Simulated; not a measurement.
**CH₂Mg (triplet): correlated methods under varied settings at distance C1–Mg2 = 4.481 Å**

What do other methods and options give for CH₂Mg (triplet) at this geometry, and how long do they take?

The runs use an electronic-structure code, Gaussian basis; the settings change from run to run.

32 further runs of the same task are left out: 16 for a known fault of the program, 13 that didn't finish, 3 set aside as unsound or not needed. Runs told in other sessions of the task aren't counted.

### Step 1. What is computed

The geometry derives from a PBE0/def2-TZVP stationary point (not a proven minimum). One bond is set to the value named and the two fragments are kept rigid.

4 atoms, charge 0, spin multiplicity 3.

Atoms are counted from 1 here; the program's logs count them from 0.

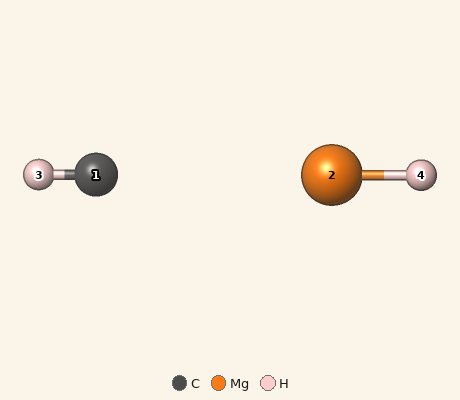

The structure; carbon dark grey, magnesium orange, hydrogen pink; atoms are numbered from 1 in the order of the file.

Geometry (Å):

```xyz
4
charge 0, multiplicity 3
C     0.00000    0.00000    2.39241
Mg    0.00000    0.00000   -2.08859
H     0.00000    0.00000    3.48120
H     0.00000    0.00000   -3.78503
```

### Step 2. MRCISD+Q(6,4)/STO-3G

Contents of in.yaml:

```yaml
crystal:
  periodic: [false, false, false]
  atoms:
    - {symbol: C, position_ang: [0.000000, 0.000000, 2.392414]}
    - {symbol: Mg, position_ang: [0.000000, 0.000000, -2.088585]}
    - {symbol: H, position_ang: [0.000000, 0.000000, 3.481198]}
    - {symbol: H, position_ang: [0.000000, 0.000000, -3.785028]}
basis:
  gaussian: {orbitals: STO-3G}
magnetization: {spin_polarized: false, initial_magnetization: 2}
correlation: {method: fic_mrcisd_q, electrons: all, active_space: {window: {electrons: 6, orbitals: 4}, states: [{multiplicity: 3, weights: [1, 0.5]}], root: 0}}
```

The run is started by

```
$ dft run in.yaml --threads 1 --pin off --events-out ev --progress --plain --max-ram 2393MiB
```

The log of the run (excerpt; [...] marks lines left out):

```text
Functional definition: HF
  name "HF"
  cite "Fock, Z. Phys. 61, 126 (1930) doi:10.1007/BF01340294"
  parent pbe
[...]
226 factors; integrals over basis functions are off by at most 9.0e-8 eV
[...]
mean field -6403.73598287 eV, -235.3329567622 hartree, gradient 4.2e-6 eV, S^2 2.000000; 6 other end points of the search recorded, 0 dependent functions left out
reference -6403.73598287 eV, -235.3329567622 hartree; 11, 9 occupied and 5, 7 virtual orbitals, 226 factors
state -6403.73263188 eV, -235.3328336156 hartree
state -6399.43358916 eV, -235.1748467097 hartree
contracted CI cycle   1: correlation 0.00000000 eV, 0.0000000000 hartree, residual 1.10e1 eV
contracted CI cycle   2: correlation -1.80089071 eV, -0.0661815129 hartree, residual 3.94e0 eV
contracted CI cycle   3: correlation -1.99346343 eV, -0.0732584297 hartree, residual 9.99e-1 eV
contracted CI cycle   4: correlation -2.02202682 eV, -0.0743081152 hartree, residual 4.58e-1 eV
contracted CI cycle   5: correlation -2.02982581 eV, -0.0745947226 hartree, residual 2.65e-1 eV
contracted CI cycle   6: correlation -2.03072103 eV, -0.0746276213 hartree, residual 7.55e-2 eV
contracted CI cycle   7: correlation -2.03076610 eV, -0.0746292776 hartree, residual 1.38e-2 eV
contracted CI cycle   8: correlation -2.03076846 eV, -0.0746293643 hartree, residual 3.43e-3 eV
contracted CI cycle   9: correlation -2.03076856 eV, -0.0746293683 hartree, residual 7.42e-4 eV
[...]
contracted CI cycle   3: correlation -1.77854360 eV, -0.0653602717 hartree, residual 1.03e0 eV
contracted CI cycle   4: correlation -1.83178041 eV, -0.0673166884 hartree, residual 1.01e0 eV
contracted CI cycle   5: correlation -1.94781249 eV, -0.0715807887 hartree, residual 1.63e0 eV
contracted CI cycle   6: correlation -2.00652755 eV, -0.0737385275 hartree, residual 7.36e-1 eV
contracted CI cycle   7: correlation -2.01284981 eV, -0.0739708663 hartree, residual 2.61e-1 eV
contracted CI cycle   8: correlation -2.01370124 eV, -0.0740021556 hartree, residual 6.08e-2 eV
contracted CI cycle   9: correlation -2.01374417 eV, -0.0740037334 hartree, residual 1.75e-2 eV
contracted CI cycle  10: correlation -2.01374748 eV, -0.0740038548 hartree, residual 5.54e-3 eV
contracted CI cycle  11: correlation -2.01374803 eV, -0.0740038750 hartree, residual 3.41e-3 eV
contracted CI cycle  12: correlation -2.01374823 eV, -0.0740038825 hartree, residual 2.30e-3 eV
contracted CI cycle  13: correlation -2.01374832 eV, -0.0740038857 hartree, residual 1.50e-3 eV
contracted CI cycle  14: correlation -2.01374836 eV, -0.0740038872 hartree, residual 9.12e-4 eV
contracted CI cycle  15: correlation -2.01374837 eV, -0.0740038878 hartree, residual 4.94e-4 eV
contracted CI cycle  16: correlation -2.01374838 eV, -0.0740038879 hartree, residual 2.02e-4 eV
contracted CI cycle  17: correlation -2.01374838 eV, -0.0740038879 hartree, residual 6.39e-5 eV
state -6399.43358916 eV, -235.1748467097 hartree; corrected -6401.87073943 eV, -235.2644103303 hartree
WARN: 1 active orbitals are nearly empty or full. The corrections depend on them more than the energy does, and are more stable in an active space without them
Total energy: -6405.88710164 eV, -235.4120089190 hartree
```

Run time: 0.88 s. Hardware: 1 thread of Arm Neoverse V1, shared host.

From the report: 6 determinants; active occupations (of the averaged states) 2.00, 1.67, 1.33, 1.00. The report marks this result as in doubt.

### Step 3. CCSD on UHF/6-31G

Contents of in.yaml:

```yaml
crystal:
  periodic: [false, false, false]
  atoms:
    - {symbol: C, position_ang: [0.000000, 0.000000, 2.392414]}
    - {symbol: Mg, position_ang: [0.000000, 0.000000, -2.088585]}
    - {symbol: H, position_ang: [0.000000, 0.000000, 3.481198]}
    - {symbol: H, position_ang: [0.000000, 0.000000, -3.785028]}
basis:
  gaussian: {orbitals: 6-31G}
magnetization: {spin_polarized: true, initial_magnetization: 2}
correlation: {method: ccsd, electrons: outside_noble_gas}
output: {forces: true}
```

The command is unchanged.

The log of the run (excerpt; [...] marks lines left out):

```text
Functional definition: HF
  name "HF"
  cite "Fock, Z. Phys. 61, 126 (1930) doi:10.1007/BF01340294"
  parent pbe
[...]
323 factors; integrals over basis functions are off by at most 3.2e-4 eV
[...]
mean field -6487.28095528 eV, -238.4031778695 hartree, gradient 2.3e-6 eV, S^2 2.993435; 13 other end points of the search recorded, 0 dependent functions left out
determinant -6487.28095528 eV, -238.4031778695 hartree, with singles and doubles -6489.08941877 eV, -238.4696376770 hartree
determinant -6486.77082835 eV, -238.3844310505 hartree, with singles and doubles -6489.02054061 eV, -238.4671064512 hartree
determinant -6486.68069465 eV, -238.3811186984 hartree, with singles and doubles -6489.04879611 eV, -238.4681448219 hartree
determinant -6484.91228086 eV, -238.3161306903 hartree, with singles and doubles -6488.60527653 eV, -238.4518457777 hartree
[...]
6 core orbitals not correlated: weight in the atoms' cores, before any rotation towards them, 1.000 or more for the frozen orbitals, at most 0.000 for the correlated occupied ones
reference -6487.28095528 eV, -238.4031778695 hartree; 5, 3 occupied and 15, 17 virtual orbitals, 323 factors
second order -1.26779567 eV of doubles, -0.00000000 eV of singles
cycle   1  -1.81064277 eV  change   -2.3e-6 eV  update   5.1e-6
[...]
cycle   5  -1.81063906 eV  change   -2.9e-7 eV  update   1.0e-6
[...]
Total energy: -6489.09159434 eV, -238.4697176278 hartree
Atom 0 at     0.000000     0.000000     2.392414 Å, force    -0.000000     0.000000    -0.337581 eV/Å
Atom 1 at     0.000000     0.000000    -2.088585 Å, force    -0.000000    -0.000000     0.899786 eV/Å
Atom 2 at     0.000000     0.000000     3.481198 Å, force    -0.000000     0.000000     0.216219 eV/Å
Atom 3 at     0.000000     0.000000    -3.785028 Å, force    -0.000000     0.000000    -0.778424 eV/Å
Dipole moment:    -0.000000    -0.000000     0.238577 e Å
```

Run time: 2.9 s. Hardware: 1 thread of Arm Neoverse V1, shared host.

From the report: ⟨S²⟩ of the determinant 2.993 (pure triplet: 2.00); correlation -1.8106 eV; T1 0.021; largest double amplitude 0.05. The determinant of CCSD (⟨S²⟩ 2.99) is far from a pure spin state, so its energy mixes those of several spin states; that is harmless only where they are near-degenerate.

### Step 4. BCCD(T)/6-31G

Changes to in.yaml since step 3:

```diff
@@ -8,5 +8,7 @@
 basis:
-  gaussian: {orbitals: 6-31G}
+  gaussian: {orbitals: 6-31G, point_charges: [{charge: 1.00, position_ang: [3.252, 0.484, -0.197]}]}
 magnetization: {spin_polarized: true, initial_magnetization: 2}
-correlation: {method: ccsd, electrons: outside_noble_gas}
+hamiltonian: {xc: {name: PBE0}}
+correlation: {method: bccd_t, electrons: outside_noble_gas, diis_vectors: 4}
+accuracy: high
 output: {forces: true}
```

The command is unchanged.

The log of the run (excerpt; [...] marks lines left out):

```text
Functional definition: PBE0
  name "PBE0"
  cite "Adamo & Barone, J. Chem. Phys. 110, 6158 (1999) doi:10.1063/1.478522"
  cite "Perdew, Burke & Ernzerhof, Phys. Rev. Lett. 77, 3865 (1996) doi:10.1103/PhysRevLett.77.3865"
  parent pbe
[...]
559 factors; integrals over basis functions are off by at most 5.0e-9 eV
[...]
mean field -6501.04660976 eV, -238.9090563410 hartree, gradient 1.3e-8 eV, S^2 2.904735; 0 other end points of the search recorded, 0 dependent functions left out
6 core orbitals not correlated: weight in the atoms' cores, before any rotation towards them, 1.000 or more for the frozen orbitals, at most 0.000 for the correlated occupied ones
reference -6487.17235939 eV, -238.3991870443 hartree; 5, 3 occupied and 15, 17 virtual orbitals, 559 factors
second order -1.43845393 eV of doubles, -0.16537007 eV of singles
cycle   1  -1.94203499 eV  change   -3.4e-1 eV  update   5.5e-2
[...]
cycle  75  -2.13075361 eV  change   1.5e-10 eV  update  9.6e-10
perturbative correction -0.01848477 eV, -0.0006793027 hartree
[...]
Total energy: -6489.32159777 eV, -238.4781700978 hartree
Atom 0 at     0.000000     0.000000     2.392414 Å, force     0.036666     0.005457    -0.413340 eV/Å
Atom 1 at     0.000000     0.000000    -2.088585 Å, force     0.317804     0.047299     0.789979 eV/Å
Atom 2 at     0.000000     0.000000     3.481198 Å, force     0.006996     0.001041     0.268290 eV/Å
Atom 3 at     0.000000     0.000000    -3.785028 Å, force    -0.115494    -0.017189    -0.624609 eV/Å
Dipole moment:    -0.510563    -0.075988     0.139093 e Å
```

Run time: 7.5 s. Hardware: 1 thread of Arm Neoverse V1, shared host.

From the report: ⟨S²⟩ of the determinant 2.905 (pure triplet: 2.00); correlation -2.1492 eV; largest double amplitude 0.05. The determinant of BCCD(T) (⟨S²⟩ 2.90) is far from a pure spin state, so its energy mixes those of several spin states; that is harmless only where they are near-degenerate.

### Step 5. MP2 on ROHF/6-31G

Contents of in.yaml:

```yaml
crystal:
  periodic: [false, false, false]
  atoms:
    - {symbol: C, position_ang: [0.000000, 0.000000, 2.392414]}
    - {symbol: Mg, position_ang: [0.000000, 0.000000, -2.088585]}
    - {symbol: H, position_ang: [0.000000, 0.000000, 3.481198]}
    - {symbol: H, position_ang: [0.000000, 0.000000, -3.785028]}
basis:
  gaussian: {orbitals: 6-31G}
magnetization: {spin_polarized: false, initial_magnetization: 2}
correlation: {method: mp2, electrons: outside_noble_gas}
output: {forces: true}
```

Launched as before.

The log of the run (excerpt; [...] marks lines left out):

```text
Functional definition: HF
  name "HF"
  cite "Fock, Z. Phys. 61, 126 (1930) doi:10.1007/BF01340294"
  parent pbe
[...]
323 factors; integrals over basis functions are off by at most 3.2e-4 eV
[...]
mean field -6486.61834300 eV, -238.3788273173 hartree, gradient 3.9e-6 eV, S^2 2.000000; 7 other end points of the search recorded, 0 dependent functions left out
[...]
unrestricted determinant -6487.28095528 eV, -238.4031778694 hartree, S^2 2.9934
6 core orbitals not correlated: weight in the atoms' cores, before any rotation towards them, 1.000 or more for the frozen orbitals, at most 0.000 for the correlated occupied ones
reference -6486.61834300 eV, -238.3788273173 hartree; 5, 3 occupied and 15, 17 virtual orbitals, 323 factors
second order -1.61502836 eV of doubles, -0.02697442 eV of singles
[...]
Total energy: -6488.26034578 eV, -238.4391698066 hartree
Atom 0 at     0.000000     0.000000     2.392414 Å, force    -0.000000     0.000000    -1.422664 eV/Å
Atom 1 at     0.000000     0.000000    -2.088585 Å, force    -0.000000     0.000000     0.638865 eV/Å
Atom 2 at     0.000000     0.000000     3.481198 Å, force    -0.000000    -0.000000     1.459888 eV/Å
Atom 3 at     0.000000     0.000000    -3.785028 Å, force     0.000000    -0.000000    -0.676089 eV/Å
Dipole moment:    -0.000000    -0.000000     0.685117 e Å
```

It took 0.54 s on 1 thread of Arm Neoverse V1, shared host.

(Continued in part 2 of 2.)
